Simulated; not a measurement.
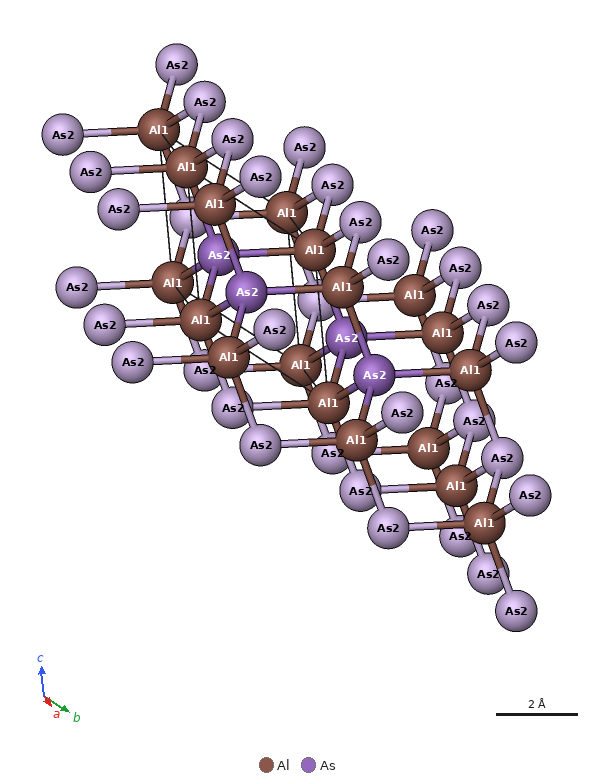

The input geometry (ball-and-stick view of the cell of the calculation, repeated 2 × 2 × 1, seen slightly off an axis; neighbours outside the cell are drawn fainter; atoms are numbered from 1 in the order of the input). Near neighbours in the crystal (not all of them lie inside the picture): Al has 4 As at 2.43 Å; As has 4 Al at 2.43 Å.

# Single-point calculation, with input and output: AlAs

System: AlAs (I-4m2, 2 atoms in the cell).
Method: DFT LDA, scalar-relativistic, plane waves, PAW, no spin polarisation.

The structure derives from a Materials Project entry. It belongs to a series of runs on one base structure; here: band edges of the strained film's bulk. Figures and captions count atoms from 1; the log counts them from 0 in places.

Input:
```yaml
crystal:
  lattice:
    - [3.9621891203, 0.0, -6.4582e-06]
    - [0.0, 3.9621891203, -6.4582e-06]
    - [-1.9810991728, -1.9810991728, 2.8277625204]
  atoms:
    - { symbol: Al, position: [-5.694e-07, 5.694e-07, 0.0] }
    - { symbol: As, position: [0.7500005694, 0.2499994306, 0.5] }
basis:
  ecutwfc: 420
kpoints:
  mp_grid: { grid: [9, 9, 12] }
  band_path: { path: [VBM, CBM], npoints: 2 }
hamiltonian:
  xc: lda
scf:
  occupations: { method: gaussian, width: 0.02 }
output:
  forces: true
  stress: true
  eigenvalues: true
```

Machine: 4 threads of Arm Neoverse V1, 24 GiB of memory available, shared host.

Command:
```bash
dft run input.yaml --threads 4 --pin off --max-ram 8192MiB --backend cpu --events-out ev --progress --plain --runs-dir out
```

Log:
```
Warning: the atoms were moved onto the symmetric positions of the space group found under crystal.symmetry.tolerance 1.0e-5 (fractional; no operation is sought that the atoms, as they stand in a round, miss by more than twice it, and no atom is moved by as much as it), and the run uses the moved positions. Before a round's move an operation carried an atom to 6.38e-6 Å from where it should land, the largest such distance. Atom 0 (counting from 0) moved farthest, by 3.19e-6 Å; the longest move in fractions of the cell, of whichever atom, is 0.08 of the tolerance, in 1 round. To run the atoms as typed, lower crystal.symmetry.tolerance until the operations that they miss are no longer found, or set crystal.symmetry.detect: false (a key that needs symmetry detection or time reversal refuses this as the deck is read). The positions used, in the order of the run's atom list: position: [3.891099953096805e-17, -2.36387837337362e-17, 0.0]; position: [0.75, 0.25, 0.5]; The lattice was moved too: crystal.lattice misses the space group found at crystal.symmetry.tolerance 1.0e-5 in a digit that the deck types, which is why this is a warning: making the lattice exact moves one of its numbers by a whole unit of that number's last typed decimal, or more. The operation that it misses by the most changes a squared length by the fraction 9.22e-6. The run uses the lattice that is a stretch of the typed one, with no rotation, onto the one that keeps every operation to a double's rounding (on a very oblique basis the stretch itself rounds by more); the deck's lattice vector that moved farthest moved by 9.18e-6 Å. To run the lattice as typed, set crystal.symmetry.tolerance under 6.52e-6, the least fraction by which an operation that the lattice misses changes a squared length (the same key also sets how far an atom may lie from its image, so lowering it can lose operations that the atoms keep only within it), or set crystal.symmetry.detect: false, as for the atoms. crystal.lattice made exact, in Å and degrees: [[3.9621891203052635, -7.698384976304198e-19, 2.4714727390813917e-9], [-7.689994666862397e-19, 3.9621891203052635, 2.4714727390839328e-9], [-1.9810945619164857, -1.9810945619164857, 2.827756059736051]]. Pasted over the deck's crystal.lattice, beside positions in fractional coordinates, it runs the same cell (given as lengths and angles, that cell in the form's own orientation, a rigid turn of the misfit's size from the one run here, for which a checkpoint.post_process_only pass over this run's state can be refused: where this run relaxes nothing, give such a pass this deck's own crystal.lattice, as typed; behind a relaxation, as crystal.lattice, the state's own cell, identity.cell in its checkpoint.json), and a matrix so pasted ends this notice, except on a very skew basis of the lattice, where the rounding of the pasted numbers themselves can read as a misfit: the cell is then moved again, and that move is told again. The lattice as run is in this notice's lattice.as_run_ang field (Run.prep()["deck_notices"] in Python, the deck_notice line of an events file, deck_notices of dft run --dry-run=json, or deck_notices in record.json in the deck's checkpoint.write directory).
Warning: crystal.symmetry: narrowed to the stabiliser of the k-point mesh — unitary ops 8 → 2; excluded 6 operations that carry a point of the 9×9×12 mesh (shift [0, 0, 0]) off the mesh (the run samples exactly the mesh kpoints.mp_grid names, as under crystal.symmetry.detect: false, and its converged state has the mesh's symmetry, not the crystal's; ε∞, the Born charges and the force constants of a linear response (`dielectric:` by the response, `phonons.method: dfpt`) are averaged over those of the crystal's operations that the state keeps within a tolerance, where `mesh_tensors`, `unaveraged_element` or `gamma_mean_max_change_ev_ang2` stands beside them; a row that `dielectric.field_direction` solves alone is averaged likewise, with nothing beside; a Γ-centred mesh of equal divisions is mapped onto itself by every operation and keeps the whole group, as does a half-shifted one under kpoints.further_shifts: images)
Engine: dft, aarch64-unknown-linux-gnu
Pseudopotentials: kind: paw
Pseudopotential: Al, paw, valence charge 3, recommended cutoff 420 eV (normal), Al.paw
Pseudopotential: As, paw, valence charge 15, recommended cutoff 420 eV (normal), As.paw
Functional definition: SPW92
  exchange = slater_x
  correlation = pw_c
Crystal: 2 atoms, lattice volume = 44.393 Å³
Basis set: ecut = 420 eV, 885 PW (Γ)
Bands: 13, of which v1, the nominal top of the filled ones, is band 9 counted from 1 (8 counted from 0)
Symmetry: 2 space group operations
k-points: 275 of 972 (time reversal used)
Non-local potential: Al, projectors of the file, l = 0: 2, l = 1: 2, l = 2: 1
Non-local potential: As, projectors of the file, l = 0: 2, l = 1: 2, l = 2: 3, l = 3: 1
PAW form: soft (Blöchl's): semilocal exchange-correlation on the pseudo side does not see the compensation charge
PAW frozen core: Al, regenerated for the run's functional, and the local potential with it (the file was generated under x = pbe(κ = 0.804, μ = 0.2195149727645171), c = pbe(β = 0.06672455060314922))
PAW frozen core: As, regenerated for the run's functional, and the local potential with it (the file was generated under x = pbe(κ = 0.804, μ = 0.2195149727645171), c = pbe(β = 0.06672455060314922))
PAW one-centre angular grid: Al, 110 points (default); XC on 64 Gauss nodes
PAW one-centre angular grid: As, 590 points (default); XC on 64 Gauss nodes
Initial density: superposition of atomic densities (neutral atoms: chi_scale 0, normalization atom), corrected by the library's trained network
Initial wavefunctions: pseudopotential atomic-orbital guess
Functional: x = slater, c = lda
SCF iter   1: F=—  HF=-5287.491923 eV  |F-HF|=—  |Δ(HF+E_count)|=         —  Δρ=4.02e-3  dr2=3.80e-3  ethr=1.77e-3  ⟨swp⟩=6.1  Hψ=22877  notcnv=0
preconditioner: auto → none  [insulator: Δε(μ)=1.324 eV  Ē_g=9.969 eV  σ=0.020 eV  W_gap=1.00  n_scr=14 (ndim 8)  ℏωp=15.8 eV  f_vac=0.003  D(μ)=0.00/eV (n_scr^D=0)  ε∞_Penn≈3.5]
SCF iter   2: F=—  HF=-5287.490974 eV  |F-HF|=—  |Δ(HF+E_count)|=   9.49e-4  Δρ=2.00e-3  dr2=8.22e-4  ethr=2.11e-5  ⟨swp⟩=2.2  Hψ=7358  notcnv=0
SCF iter   3: F=—  HF=-5287.490869 eV  |F-HF|=—  |Δ(HF+E_count)|=   1.05e-4  Δρ=1.80e-4  dr2=1.83e-5  ethr=4.57e-6  ⟨swp⟩=1.0  Hψ=3575  notcnv=0
SCF iter   4: F=—  HF=-5287.490865 eV  |F-HF|=—  |Δ(HF+E_count)|=   4.22e-6  Δρ=2.21e-5  dr2=2.12e-7  ethr=1.02e-7  ⟨swp⟩=2.0  Hψ=4429  notcnv=0
iter 5 did not close the SCF: its close was put off for the readings that it lacked (scf_convergence_deferred on its scf_iter line)
SCF iter   5: F=-5287.490864 eV  HF=-5287.490865 eV  |F-HF|=2.66e-8  |Δ(HF+E_count)|=   2.91e-8  Δρ=7.04e-6  dr2=1.72e-8  ethr=1.18e-9  ⟨swp⟩=2.0  Hψ=6050  notcnv=0
SCF iter   6: F=-5287.490865 eV  HF=-5287.490865 eV  |F-HF|=3.38e-9  |Δ(HF+E_count)|=   9.67e-9  Δρ=3.04e-6  dr2=1.94e-9  ethr=9.55e-11  ⟨swp⟩=2.0  Hψ=12051  notcnv=0
SCF 1 converged in 6 iterations: F = -5287.490865 eV  dr2 = 1.94e-9
  greatest PAW one-centre occupation: 0.999 electrons in one spin orbital (limit 2), on the As atom at site 1 (counted from 0), in its partial waves of l = 2
NSCF: frozen V_eff on 68 k-points
NSCF: frozen V_eff on 68 k-points
NSCF: frozen V_eff on 68 k-points
NSCF: frozen V_eff on 68 k-points
NSCF: frozen V_eff on 68 k-points
NSCF: frozen V_eff on 37 k-points
NSCF: frozen V_eff on 20 k-points
NSCF: frozen V_eff on 34 k-points
NSCF: frozen V_eff on 21 k-points
NSCF: frozen V_eff on 17 k-points
NSCF: frozen V_eff on 29 k-points
NSCF: frozen V_eff on 6 k-points
NSCF: frozen V_eff on 2 k-points
NSCF: frozen V_eff on 14 k-points
NSCF: frozen V_eff on 6 k-points
NSCF: frozen V_eff on 2 k-points
NSCF: frozen V_eff on 14 k-points
NSCF: frozen V_eff on 6 k-points
NSCF: frozen V_eff on 2 k-points
NSCF: frozen V_eff on 14 k-points
NSCF: frozen V_eff on 6 k-points
NSCF: frozen V_eff on 6 k-points
NSCF: frozen V_eff on 3 k-points
SCF converged after 6 iterations
Free energy (F): -5287.490865 eV
Harris-Foulkes:  -5287.490865 eV  (|F-HF|=3.38e-9)
Internal energy: -5287.490865 eV  (E = F + TS)
E sigma→0 (E₀):  -5287.490865 eV
Fermi energy:    7.036407 eV
--- Per-component energies (eV) ---
  E_band       = -268.691175
  E_kinetic    = 127.936890
  E_local      = -2105.907584  (includes V_loc(G=0)·N_el)
  E_nonlocal   = -654.058725
  E_hartree    = 1125.310237
  E_xc         = -118.693829
  E_vxc        = -109.430691  (∫ρ·V_xc dr)
  E_paw        = -2197.477044  (= ΣΔE_a)
  E_vpaw       = 222.150583  (= ΣTr[D̂ρ^β])
  E_aug_tail   = 0.000004  (compensation charges beyond the density's cutoff)
  E_ewald      = -1466.731759
  E_core_change = 2.130947  (= ΣΔE_core)
  E_smearing   = -0.000000  (= −TS)
  E_closure    = 0.000000  (closes the sum)
  Σ components = -5287.490865   (vs F -5287.490865, Δ=0.00e0)
--- Forces (eV/Å), atoms counted from 1 ---
  atom   1  Al    -0.00001341     0.00001341     0.00000000
  atom   2  As     0.00001341    -0.00001341     0.00000000
  max |Σ_I F_I| component: 1.48e-9 eV/Å
--- Stress (GPa, compression-positive) ---
        0.517594       0.000001      -0.000118
        0.000001       0.517594      -0.000118
       -0.000118      -0.000118      -0.015877
  P = ⅓ Tr σ = 0.3398 GPa (3.398 kbar)
--- Band table (eV; the first three rows and the last of 275) ---
  k-point 0: bands = ["-28.1682", "-28.1682", "-28.1670", "-28.1568", "-28.1553", "-5.6744", "6.3241", "6.3703", "6.3703", "8.3718", "10.6556", "10.6556", "10.6698"]
  k-point 1: bands = ["-28.1681", "-28.1681", "-28.1670", "-28.1568", "-28.1553", "-5.5821", "5.5413", "6.1214", "6.1214", "9.1966", "10.3353", "11.0458", "11.0458"]
  k-point 2: bands = ["-28.1677", "-28.1677", "-28.1672", "-28.1569", "-28.1551", "-5.3122", "4.2888", "5.5804", "5.5804", "9.6338", "10.2824", "12.0017", "12.0017"]
  k-point 274: bands = ["-28.1690", "-28.1662", "-28.1649", "-28.1566", "-28.1551", "-3.6476", "0.8997", "3.9835", "4.0183", "7.9010", "8.7939", "16.1871", "16.5431"]
```

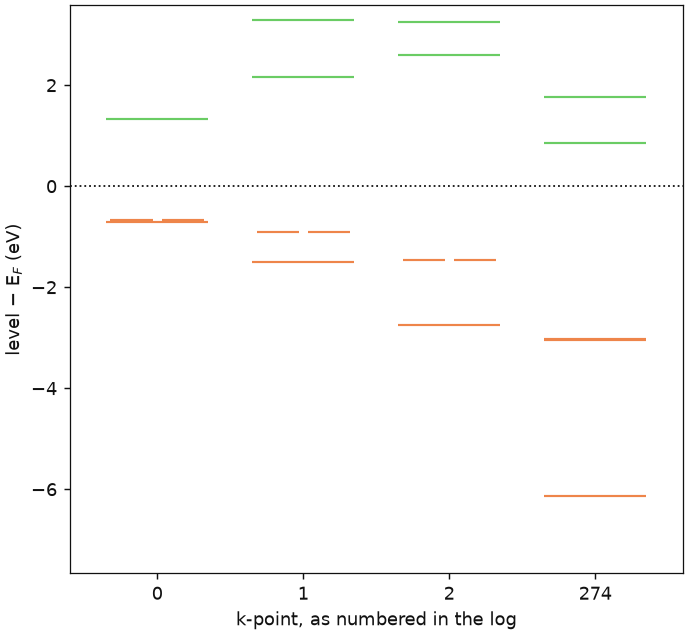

Kohn–Sham levels near the Fermi level (dotted) at the few k-points that the log prints; levels within 0.02 eV of each other stand side by side. Among these points the highest filled and lowest empty levels are 1.53 eV apart; the gap on the full mesh, 1.33 eV, has an edge at a point that isn't printed.

Summary:

```csv
quantity,value
outcome,converged
space group (tolerance 0.01 Å),I-4m2 (119)
electrons treated,18
free energy,−5287.4909 eV
Fermi energy,7.036 eV
gap on the k-point mesh,1.33 eV
gap on the band path,1.29 eV
pressure,0.34 GPa
largest force (length of the vector),under 0.001 eV/Å
wall time,6.8 s (CPU time 25 s)
peak memory,0.44 GiB
```

Remarks:

Warnings of the run: the structure was made exactly symmetric; the k-point mesh lowers the symmetry that the run can use.
